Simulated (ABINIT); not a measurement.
# Bands of Sr₂H₃I along high-symmetry lines

Sr₂H₃I in the trigonal space group P3̄m1, with a = 4.243 Å and c = 7.683 Å. The plot shows bands taken from an LDA calculation by ABINIT (a plane-wave cutoff of 844 eV). Dots are the computed points. Zero is the top of the valence band.

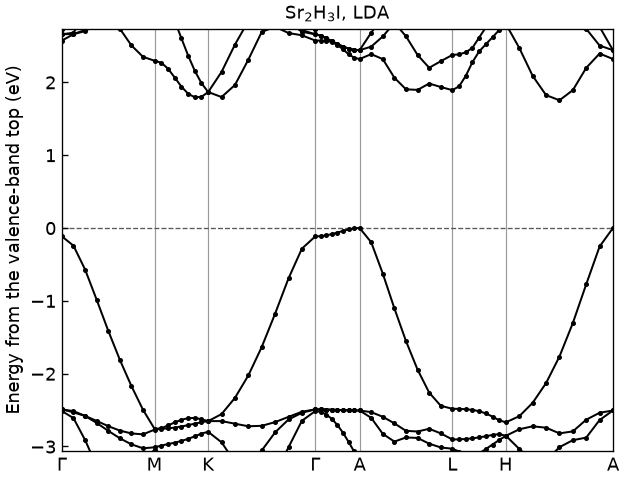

Along this path the valence-band top lies at A and the conduction-band bottom between H and A (about 50 % of the way from H). That makes an indirect gap of 1.75 eV. Vertical transitions start at 2.32 eV, at A. Gaps from LDA tend to fall short of measured ones, often by a third or more. No spin–orbit coupling is included, which for I changes the bands noticeably. The structure is taken as given: this run doesn't tell whether it is the form that the compound takes at room conditions.

Measured cost of this study's runs, whether or not they are used above (ABINIT, LDA, Sr2H3I, 6 atoms, cutoff 31 Ha), all on 4 MPI ranks of Arm Neoverse V1, shared host:

| run | k-mesh | wall time |
| --- | --- | --- |
| SCF | 6×6×4 | 44 s |
| bands | – | 72 s |

Each time is that of one step. Some steps read the files of earlier runs, which need not all be listed here.
